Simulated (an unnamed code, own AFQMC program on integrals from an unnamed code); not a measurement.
**PtO₂ (singlet): AFQMC on the coupled-cluster ladder, def2-SVP**

How near does AFQMC come to the top of the ladder for PtO₂ (singlet)?

Method: def2-SVP, frozen cores; program: unnamed code, Gaussian basis, and an in-house AFQMC program on its integrals; all values are calculated.

Plan: PBE (unrestricted); r2SCAN (unrestricted); CCSD(T) on RHF; PBE0 (unrestricted); B3LYP (unrestricted); wB97M-V (unrestricted); CCSDT(Q) on RHF; B2PLYP (unrestricted); CCSD(T) on RHF; CCSD(T) on RHF; Phaseless AFQMC, CISD trial on RHF; Phaseless AFQMC, single-determinant trial on RHF; UHF; CCSD(T) on UHF; CCSDT(Q) on UHF; Phaseless AFQMC, CISD trial on UHF; Phaseless AFQMC, single-determinant trial on UHF.

## Step 1: The geometry

The geometry is a PBE0/def2-TZVP stationary point (not a proven minimum). No spin-orbit coupling is included. Elements past krypton take def2 core potentials.

3 atoms, charge 0, spin multiplicity 1.

Atoms are counted from 1 here; the program's logs count them from 0.

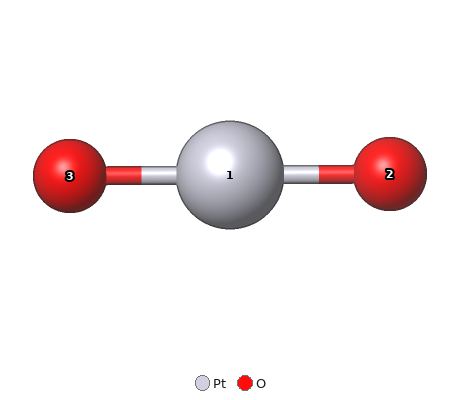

The structure; platinum light grey, oxygen red; atoms are numbered from 1 in the order of the file.

Geometry (Å):

```xyz
3

Pt    0.0000    0.0000    0.0000
O     0.0000    0.0000   -1.6842
O     0.0000    0.0000    1.6842
```

## Step 2: PBE (unrestricted)

in.yaml reads:

```yaml
crystal:
  periodic: [false, false, false]
  atoms:
    - {symbol: Pt, position_ang: [0.000000, 0.000000, 0.000000]}
    - {symbol: O, position_ang: [0.000000, 0.000000, -1.684200]}
    - {symbol: O, position_ang: [0.000000, 0.000000, 1.684200]}
basis:
  gaussian: {orbitals: def2-SVP}
magnetization: {spin_polarized: true, initial_magnetization: 0}
hamiltonian: {xc: {name: PBE}}
output: {orbitals: {seedname: orbitals}}
```

The run is started by

```sh
dft run in.yaml --threads 1 --pin off --events-out ev --progress --plain --max-ram 5632MiB --backend cpu
```

Log:

```text
Functional definition: PBE
  name "PBE"
  cite "Perdew, Burke & Ernzerhof, Phys. Rev. Lett. 77, 3865 (1996) doi:10.1103/PhysRevLett.77.3865"
  parent pbe
  parameter kappa = 0.804
  parameter beta = 0.06672455060314922
  exchange = pbe_x(kappa = kappa, mu = beta*pi^2/3)
  correlation = pbe_c(beta = beta)
619 factors; their error is unknown
mean field evaluation 1: about -7322.6329 eV, gradient 5.5e1 eV
mean field evaluation 2: about -7246.4054 eV, gradient 1.4e2 eV
mean field evaluation 4: about -7333.4939 eV, gradient 2.2e0 eV
mean field evaluation 8: about -7333.5196 eV, gradient 3.5e-1 eV
mean field evaluation 16: about -7333.4846 eV, gradient 3.0e-5 eV
mean field evaluation 32: about -7332.1823 eV, gradient 7.6e0 eV
mean field -7333.48456504 eV, -269.5005869508 hartree, gradient 2.5e-5 eV, S^2 0.000000; 4 other end points of the search recorded, 0 dependent functions left out
reference -7333.48460457 eV, -269.5005884036 hartree; 17, 17 occupied and 43, 43 virtual orbitals, 619 factors
Total energy: -7333.48460457 eV, -269.5005884036 hartree
```

It took 2.6 s on 1 thread of AMD EPYC 7R13 (Zen 3), shared host; peak memory 0.73 GiB.

From the report: ⟨S²⟩ of the determinant 0.000 (pure singlet: 0.00).

## Step 3: r2SCAN (unrestricted)

Edit in.yaml of step 2 so:

```diff
@@ -9,3 +9,2 @@
 magnetization: {spin_polarized: true, initial_magnetization: 0}
-hamiltonian: {xc: {name: PBE}}
-output: {orbitals: {seedname: orbitals}}
+hamiltonian: {xc: {name: r2SCAN}}
```

The command is unchanged.

Log:

```text
Functional definition: r2SCAN
  name "r2SCAN"
  cite "Furness, Kaplan, Ning, Perdew & Sun, J. Phys. Chem. Lett. 11, 8208 (2020) doi:10.1021/acs.jpclett.0c02405"
  cite "Furness, Kaplan, Ning, Perdew & Sun, J. Phys. Chem. Lett. 11, 9248 (2020) doi:10.1021/acs.jpclett.0c03077"
  parent r2scan
  parameter k0 = 0.174
  parameter k1 = 0.065
  parameter a1 = 4.9479
  exchange = r2scan_x(k0 = k0, k1 = k1, a1 = a1)
  correlation = r2scan_c
619 factors; their error is unknown
mean field evaluation 1: about -7326.0089 eV, gradient 5.0e1 eV
mean field evaluation 2: about -7268.8393 eV, gradient 1.2e2 eV
mean field evaluation 4: about -7335.1231 eV, gradient 3.6e0 eV
mean field evaluation 8: about -7335.1521 eV, gradient 3.2e-1 eV
mean field evaluation 16: about -7332.9656 eV, gradient 1.1e1 eV
mean field evaluation 32: about -7334.2843 eV, gradient 6.7e0 eV
mean field -7335.15246474 eV, -269.5618811343 hartree, gradient 3.1e-6 eV, S^2 0.000000; 6 other end points of the search recorded, 0 dependent functions left out
reference -7335.15248435 eV, -269.5618818548 hartree; 17, 17 occupied and 43, 43 virtual orbitals, 619 factors
Total energy: -7335.15248435 eV, -269.5618818548 hartree
```

Wall time 7.5 s (1 thread of AMD EPYC 7R13 (Zen 3), shared host); peak memory 0.73 GiB.

From the report: ⟨S²⟩ of the determinant 0.000 (pure singlet: 0.00).

## Step 4: CCSD(T) on RHF

Edit in.yaml of step 3 so:

```diff
@@ -8,3 +8,3 @@
   gaussian: {orbitals: def2-SVP}
-magnetization: {spin_polarized: true, initial_magnetization: 0}
-hamiltonian: {xc: {name: r2SCAN}}
+magnetization: {spin_polarized: false}
+correlation: {method: ccsd_t, electrons: outside_noble_gas, hamiltonian_folder: ham}
```

The run is started by

```sh
dft run in.yaml --threads 1 --pin off --events-out ev --progress --plain --max-ram 16896MiB --backend cuda --devices 0, --max-vram 18GiB
```

Log, cut to the lines that bear on the results:

```text
Functional definition: HF
  name "HF"
  cite "Fock, Z. Phys. 61, 126 (1930) doi:10.1007/BF01340294"
  parent pbe
[...]
582 factors; integrals over basis functions are off by at most 1.0e-3 eV
[...]
mean field -7286.72402532 eV, -267.7821688115 hartree, gradient 2.9e-6 eV, S^2 0.000000; 7 other end points of the search recorded, 0 dependent functions left out; unrestricted orbitals would lower it
[...]
determinant -7286.72402532 eV, -267.7821688115 hartree, with singles and doubles -7306.00222195 eV, -268.4906294703 hartree
determinant -7283.63656667 eV, -267.6687067989 hartree, with singles and doubles -7301.12548506 eV, -268.3114126953 hartree
[...]
unrestricted determinant -7288.56925926 eV, -267.8499799080 hartree, S^2 1.4783
6 core orbitals not correlated: weight in the atoms' cores, before any rotation towards them, 0.996 or more for the frozen orbitals, at most 0.002 for the correlated occupied ones
reference -7286.72402532 eV, -267.7821688115 hartree; 11, 11 occupied and 43, 43 virtual orbitals, 582 factors
second order -21.98890644 eV of doubles, -0.00000000 eV of singles
cycle   1  -19.28795657 eV  change   -9.8e-3 eV  update   2.3e-3
[...]
cycle   8  -19.28401711 eV  change   -6.1e-6 eV  update   1.7e-6
perturbative correction -1.53461062 eV, -0.0563958999 hartree
Total energy: -7307.54265304 eV, -268.5472392689 hartree
```

Run time: 16 s. Hardware: 1 × NVIDIA H100 80GB HBM3 with 1 thread of AMD EPYC 7R13 (Zen 3), shared host; peak host memory 0.83 GiB.

From the report: correlation -20.8186 eV; T1 0.036; largest double amplitude 0.13.

This run also writes the integrals to the folder ham.

## Step 5: PBE0 (unrestricted)

Edit in.yaml of step 4 so:

```diff
@@ -8,3 +8,4 @@
   gaussian: {orbitals: def2-SVP}
-magnetization: {spin_polarized: false}
-correlation: {method: ccsd_t, electrons: outside_noble_gas, hamiltonian_folder: ham}
+magnetization: {spin_polarized: true, initial_magnetization: 0}
+hamiltonian: {xc: {name: PBE0}}
+output: {orbitals: {seedname: orbitals}}
```

The run is started by

```sh
dft run in.yaml --threads 1 --pin off --events-out ev --progress --plain --max-ram 5632MiB --backend cpu
```

Log, cut to the lines that bear on the results:

```text
Functional definition: PBE0
  name "PBE0"
  cite "Adamo & Barone, J. Chem. Phys. 110, 6158 (1999) doi:10.1063/1.478522"
  cite "Perdew, Burke & Ernzerhof, Phys. Rev. Lett. 77, 3865 (1996) doi:10.1103/PhysRevLett.77.3865"
  parent pbe
[...]
582 factors; integrals over basis functions are off by at most 1.0e-3 eV
[...]
mean field -7330.33921081 eV, -269.3849973149 hartree, gradient 6.0e-6 eV, S^2 0.045739; 6 other end points of the search recorded, 0 dependent functions left out
reference -7330.33924062 eV, -269.3849984104 hartree; 17, 17 occupied and 43, 43 virtual orbitals, 582 factors
Total energy: -7330.33924062 eV, -269.3849984104 hartree
```

Wall time 6 s (1 thread of AMD EPYC 7R13 (Zen 3), shared host); peak memory 0.73 GiB.

From the report: ⟨S²⟩ of the determinant 0.046 (pure singlet: 0.00).

## Step 6: B3LYP (unrestricted)

Edit in.yaml of step 5 so:

```diff
@@ -9,3 +9,2 @@
 magnetization: {spin_polarized: true, initial_magnetization: 0}
-hamiltonian: {xc: {name: PBE0}}
-output: {orbitals: {seedname: orbitals}}
+hamiltonian: {xc: {name: B3LYP}}
```

The command is unchanged.

Log, cut to the lines that bear on the results:

```text
Functional definition: B3LYP
  name "B3LYP"
  cite "Stephens, Devlin, Chabalowski & Frisch, J. Phys. Chem. 98, 11623 (1994) doi:10.1021/j100096a001"
  cite "Becke, Phys. Rev. A 38, 3098 (1988) doi:10.1103/PhysRevA.38.3098"
  cite "Lee, Yang & Parr, Phys. Rev. B 37, 785 (1988) doi:10.1103/PhysRevB.37.785"
  cite "Vosko, Wilk & Nusair, Can. J. Phys. 58, 1200 (1980) doi:10.1139/p80-159"
[...]
582 factors; integrals over basis functions are off by at most 1.0e-3 eV
[...]
mean field -7336.25880131 eV, -269.6025382534 hartree, gradient 1.7e-6 eV, S^2 0.000000; 3 other end points of the search recorded, 0 dependent functions left out
reference -7336.25900302 eV, -269.6025456660 hartree; 17, 17 occupied and 43, 43 virtual orbitals, 582 factors
Total energy: -7336.25900302 eV, -269.6025456660 hartree
```

It took 3.1 s on 1 thread of AMD EPYC 7R13 (Zen 3), shared host; peak memory 0.73 GiB.

From the report: ⟨S²⟩ of the determinant 0.000 (pure singlet: 0.00).

## Step 7: wB97M-V (unrestricted)

Edit in.yaml of step 6 so:

```diff
@@ -9,2 +9,3 @@
 magnetization: {spin_polarized: true, initial_magnetization: 0}
-hamiltonian: {xc: {name: B3LYP}}
+hamiltonian: {xc: {name: wB97M-V}}
+output: {orbitals: {seedname: orbitals}}
```

Same command.

Log, cut to the lines that bear on the results:

```text
Functional definition: wB97M-V
  name "wB97M-V"
  cite "Mardirossian & Head-Gordon, J. Chem. Phys. 144, 214110 (2016) doi:10.1063/1.4952647"
  cite "Becke, J. Chem. Phys. 107, 8554 (1997) doi:10.1063/1.475007"
  cite "Vydrov & Van Voorhis, J. Chem. Phys. 133, 244103 (2010) doi:10.1063/1.3521275"
  # Of w^i u^j: cxij and so on, Table III.
[...]
  gx(w, u) = 1 - cx + cx01*u + cx10*w
  gss(w, u) = css00 + css04*u^4 + css10*w + css20*w^2 + css43*w^4*u^3
  gos(w, u) = cos00 + cos10*w + (cos20 + cos21*u)*w^2 + (cos60 + cos61*u)*w^6
[...]
      + integral(e_c_pw_mod_opposite_spin*gos(b97_w_opposite, b97_u_opposite)) + vv10(b, c)
582 factors; integrals over basis functions are off by at most 1.0e-3 eV
123 factors; integrals over basis functions are off by at most 2.6e-5 eV
[...]
mean field -7330.73649792 eV, -269.3995973469 hartree, gradient 1.5e-5 eV, S^2 0.199728; 6 other end points of the search recorded, 0 dependent functions left out
reference -7330.73654522 eV, -269.3995990850 hartree; 17, 17 occupied and 43, 43 virtual orbitals, 582 factors
Total energy: -7330.73654522 eV, -269.3995990850 hartree
```

Wall time 19 s (1 thread of AMD EPYC 7R13 (Zen 3), shared host); peak memory 0.73 GiB.

From the report: ⟨S²⟩ of the determinant 0.200 (pure singlet: 0.00).

## Step 8: CCSDT(Q) on RHF

Edit in.yaml of step 7 so:

```diff
@@ -8,4 +8,3 @@
   gaussian: {orbitals: def2-SVP}
-magnetization: {spin_polarized: true, initial_magnetization: 0}
-hamiltonian: {xc: {name: wB97M-V}}
-output: {orbitals: {seedname: orbitals}}
+magnetization: {spin_polarized: false}
+correlation: {method: ccsdt_q, electrons: outside_noble_gas}
```

The run is started by

```sh
dft run in.yaml --threads 1 --pin off --events-out ev --progress --plain --max-ram 16896MiB --backend cuda --devices 0, --max-vram 18GiB
```

Log, cut to the lines that bear on the results:

```text
Functional definition: HF
  name "HF"
  cite "Fock, Z. Phys. 61, 126 (1930) doi:10.1007/BF01340294"
  parent pbe
[...]
1072 factors; integrals over basis functions are off by at most 3.0e-7 eV
[...]
mean field -7286.72424960 eV, -267.7821770537 hartree, gradient 1.5e-6 eV, S^2 0.000000; 7 other end points of the search recorded, 0 dependent functions left out; unrestricted orbitals would lower it
[...]
determinant -7286.72424960 eV, -267.7821770537 hartree, with singles and doubles -7306.00247521 eV, -268.4906387777 hartree
determinant -7283.63681663 eV, -267.6687159849 hartree, with singles and doubles -7301.12577734 eV, -268.3114234364 hartree
[...]
unrestricted determinant -7288.56948312 eV, -267.8499881347 hartree, S^2 1.4783
6 core orbitals not correlated: weight in the atoms' cores, before any rotation towards them, 0.996 or more for the frozen orbitals, at most 0.002 for the correlated occupied ones
reference -7286.72424960 eV, -267.7821770537 hartree; 11, 11 occupied and 43, 43 virtual orbitals, 1072 factors
second order -21.98896877 eV of doubles, -0.00000000 eV of singles
cycle   1  -16.29763270 eV  change     5.7e0 eV  update   4.4e-1
[...]
cycle  18  -20.62571070 eV  change    1.3e-6 eV  update   2.1e-6
perturbative correction -0.29474080 eV, -0.0108315248 hartree
Total energy: -7307.64470111 eV, -268.5509894662 hartree
```

It took 23 s on 1 × NVIDIA H100 80GB HBM3 with 1 thread of AMD EPYC 7R13 (Zen 3), shared host; peak host memory 0.88 GiB.

From the report: correlation -20.9205 eV; T1 0.038; largest double amplitude 0.18.

## Step 9: B2PLYP (unrestricted)

Edit in.yaml of step 8 so:

```diff
@@ -8,3 +8,4 @@
   gaussian: {orbitals: def2-SVP}
-magnetization: {spin_polarized: false}
-correlation: {method: ccsdt_q, electrons: outside_noble_gas}
+magnetization: {spin_polarized: true, initial_magnetization: 0}
+hamiltonian: {xc: {name: B2PLYP}}
+correlation: {electrons: outside_noble_gas}
```

The run is started by

```sh
dft run in.yaml --threads 1 --pin off --events-out ev --progress --plain --max-ram 5632MiB --backend cpu
```

Log, cut to the lines that bear on the results:

```text
Functional definition: B2PLYP
  name "B2PLYP"
  cite "Grimme, J. Chem. Phys. 124, 034108 (2006) doi:10.1063/1.2148954"
  cite "Becke, Phys. Rev. A 38, 3098 (1988) doi:10.1103/PhysRevA.38.3098"
  cite "Lee, Yang & Parr, Phys. Rev. B 37, 785 (1988) doi:10.1103/PhysRevB.37.785"
[...]
582 factors; integrals over basis functions are off by at most 1.0e-3 eV
[...]
mean field -7318.40018269 eV, -268.9462461241 hartree, gradient 4.4e-6 eV, S^2 0.843646; 15 other end points of the search recorded, 0 dependent functions left out
6 core orbitals not correlated: weight in the atoms' cores, before any rotation towards them, 0.996 or more for the frozen orbitals, at most 0.002 for the correlated occupied ones
reference -7318.40031003 eV, -268.9462508037 hartree; 11, 11 occupied and 43, 43 virtual orbitals, 582 factors
second order -24.04785519 eV of doubles, -0.00000000 eV of singles
Total energy: -7324.89323093 eV, -269.1848612458 hartree
```

Wall time 17 s (1 thread of AMD EPYC 7R13 (Zen 3), shared host); peak memory 0.73 GiB.

From the report: ⟨S²⟩ of the determinant 0.844 (pure singlet: 0.00). The determinant is far from a pure spin state, so its energy mixes those of several spin states (harmless only where they are near-degenerate, as at dissociation).

## Step 10: CCSD(T) on RHF

in.yaml reads:

```yaml
crystal:
  periodic: [false, false, false]
  atoms:
    - {symbol: Pt, position_ang: [0.000000, 0.000000, 0.000000]}
    - {symbol: O, position_ang: [0.000000, 0.000000, -1.684200]}
    - {symbol: O, position_ang: [0.000000, 0.000000, 1.684200]}
basis:
  gaussian: {orbitals: def2-TZVPP}
magnetization: {spin_polarized: false}
correlation: {method: ccsd_t, electrons: outside_noble_gas}
```

The run is started by

```sh
dft run in.yaml --threads 1 --pin off --events-out ev --progress --plain --max-ram 16896MiB --backend cuda --devices 0, --max-vram 18GiB
```

Log, cut to the lines that bear on the results:

```text
Functional definition: HF
  name "HF"
  cite "Fock, Z. Phys. 61, 126 (1930) doi:10.1007/BF01340294"
  parent pbe
[...]
809 factors; integrals over basis functions are off by at most 1.2e-3 eV
[...]
mean field -7292.98999041 eV, -268.0124387816 hartree, gradient 7.9e-6 eV, S^2 0.000000; 7 other end points of the search recorded, 0 dependent functions left out; unrestricted orbitals would lower it
[...]
determinant -7292.98999041 eV, -268.0124387816 hartree, with singles and doubles -7316.98277623 eV, -268.8941573975 hartree
determinant -7289.72102983 eV, -267.8923066960 hartree, with singles and doubles -7312.31631004 eV, -268.7226679278 hartree
[...]
unrestricted determinant -7294.59359632 eV, -268.0713702117 hartree, S^2 1.4456
6 core orbitals not correlated: weight in the atoms' cores, before any rotation towards them, 0.995 or more for the frozen orbitals, at most 0.002 for the correlated occupied ones
reference -7292.98999041 eV, -268.0124387816 hartree; 11, 11 occupied and 101, 101 virtual orbitals, 809 factors
second order -27.04845526 eV of doubles, -0.00000000 eV of singles
cycle   1  -23.84166869 eV  change    -1.5e0 eV  update   2.6e-2
[...]
cycle   9  -23.90044797 eV  change   -6.5e-6 eV  update   1.2e-5
perturbative correction -2.01238424 eV, -0.0739537569 hartree
Total energy: -7318.90282263 eV, -268.9647178012 hartree
```

Wall time 39 s (1 × NVIDIA H100 80GB HBM3 with 1 thread of AMD EPYC 7R13 (Zen 3), shared host); peak host memory 0.95 GiB.

From the report: correlation -25.9128 eV; T1 0.037; largest double amplitude 0.12.

## Step 11: CCSD(T) on RHF

Edit in.yaml of step 10 so:

```diff
@@ -7,3 +7,3 @@
 basis:
-  gaussian: {orbitals: def2-TZVPP}
+  gaussian: {orbitals: "def2-QZVPP.json"}
 magnetization: {spin_polarized: false}
```

Launched as before.

Log, cut to the lines that bear on the results:

```text
Functional definition: HF
  name "HF"
  cite "Fock, Z. Phys. 61, 126 (1930) doi:10.1007/BF01340294"
  parent pbe
[...]
1319 factors; integrals over basis functions are off by at most 1.0e-3 eV
[...]
mean field -7293.25540365 eV, -268.0221925381 hartree, gradient 6.5e-6 eV, S^2 0.000000; 9 other end points of the search recorded, 0 dependent functions left out; unrestricted orbitals would lower it
[...]
determinant -7293.25540365 eV, -268.0221925381 hartree, with singles and doubles -7318.80714672 eV, -268.9612017765 hartree
determinant -7290.00592754 eV, -267.9027764936 hartree, with singles and doubles -7314.22081615 eV, -268.7926572367 hartree
[...]
unrestricted determinant -7294.83727461 eV, -268.0803252238 hartree, S^2 1.4470
6 core orbitals not correlated: weight in the atoms' cores, before any rotation towards them, 0.995 or more for the frozen orbitals, at most 0.002 for the correlated occupied ones
reference -7293.25540365 eV, -268.0221925381 hartree; 11, 11 occupied and 185, 185 virtual orbitals, 1319 factors
second order -28.65984694 eV of doubles, -0.00000000 eV of singles
cycle   1  -25.18666482 eV  change    -1.8e0 eV  update   2.7e-2
[...]
cycle  10  -25.26707147 eV  change   -2.2e-6 eV  update   4.4e-6
perturbative correction -2.17214621 eV, -0.0798249009 hartree
Total energy: -7320.69462133 eV, -269.0305651889 hartree
```

Wall time 1.8 min (1 × NVIDIA H100 80GB HBM3 with 1 thread of AMD EPYC 7R13 (Zen 3), shared host); peak host memory 1.2 GiB.

From the report: correlation -27.4392 eV; T1 0.036; largest double amplitude 0.12.

## Step 12: Phaseless AFQMC, CISD trial on RHF

It reads the integrals that the CCSD(T) run on this determinant wrote.

The run is started by

```sh
afqmc ham --method phaseless --trial cisd --walkers 4000 --populations 20 --least-time 60 --time-step 0.005 --steps-per-block 50 --equilibration-blocks 40 --max-blocks 4000 --target-error 0.00028 --factor-cut 1e-05 --seed 6440 --release-times 0.24,0.48,0.8,1.2 --release-step 0.04 --release-every 4 --taylor-order 6
```

Log:

```text
orbitals 54  electrons 11 11  factors 453 of 582
reference energy -267.78216881 Eh
CCSD correlation -0.70867437 Eh in 12 cycles, weight of the determinant in the CISD state 0.7544
energy of the start -268.490845 Eh
 block  time / (1/Eh)  mean weight  energy / Eh
     1     0.250  0.9998  -268.471672
     2     0.500  1.0001  -268.491484
     3     0.750  1.0002  -268.509051
     4     1.000  1.0007  -268.514689
     5     1.250  0.9998  -268.521773
     6     1.500  0.9997  -268.526950
     7     1.750  0.9996  -268.532336
     8     2.000  0.9997  -268.538598
     9     2.250  1.0000  -268.537813
    10     2.500  1.0003  -268.536921
    13     3.250  1.0003  -268.539196
    19     4.750  1.0000  -268.548766
    25     6.250  0.9995  -268.543320
    31     7.750  1.0003  -268.540798
    37     9.250  0.9999  -268.539833
    43    10.750  1.0000  -268.549883
    49    12.250  1.0004  -268.541146
    55    13.750  0.9999  -268.546811
    61    15.250  1.0001  -268.544527
    67    16.750  0.9996  -268.546155
    73    18.250  1.0005  -268.543355
    79    19.750  0.9991  -268.552461
    85    21.250  1.0003  -268.540017
    91    22.750  1.0003  -268.540852
    97    24.250  1.0005  -268.539782
   103    25.750  0.9998  -268.553398
   109    27.250  1.0000  -268.544966
   115    28.750  0.9997  -268.543439
   121    30.250  1.0004  -268.541656
   127    31.750  0.9999  -268.532546
   133    33.250  1.0003  -268.544680
   139    34.750  1.0000  -268.548071
   145    36.250  1.0004  -268.540694
   151    37.750  1.0006  -268.536015
   157    39.250  0.9996  -268.539318
   163    40.750  0.9996  -268.542604
   169    42.250  0.9996  -268.542938
   175    43.750  0.9998  -268.538059
   181    45.250  1.0000  -268.542081
   187    46.750  0.9999  -268.534204
   193    48.250  1.0004  -268.543709
   199    49.750  1.0008  -268.539805
   205    51.250  1.0002  -268.539937
   211    52.750  1.0001  -268.542990
   217    54.250  0.9998  -268.541201
   223    55.750  1.0004  -268.545449
   229    57.250  1.0009  -268.537658
   235    58.750  0.9991  -268.543384
   241    60.250  1.0001  -268.540211
   247    61.750  0.9999  -268.533149
error from the spread of 20 populations
released: time / (1/Eh)  energy / Eh  error  mean overlap
  0.24  -268.543675  0.000583  0.9982
  0.48  -268.544581  0.000622  0.9964
  0.80  -268.545901  0.000456  0.9949
  1.20  -268.546829  0.000676  0.9979
energy -268.541754 +/- 0.000666 Eh
```

Energy -7307.3934 ± 0.0181 eV. Caveats: constraint bias not in the error; error above the target.

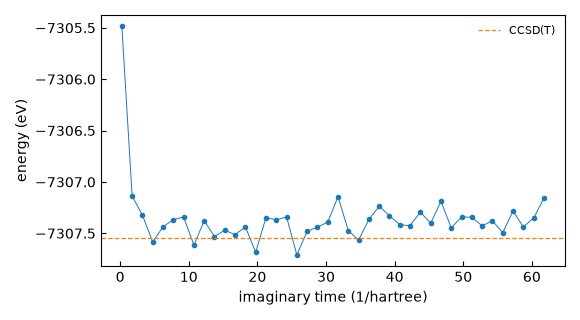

Block energies along the walk.

[end of part 1 of 2]
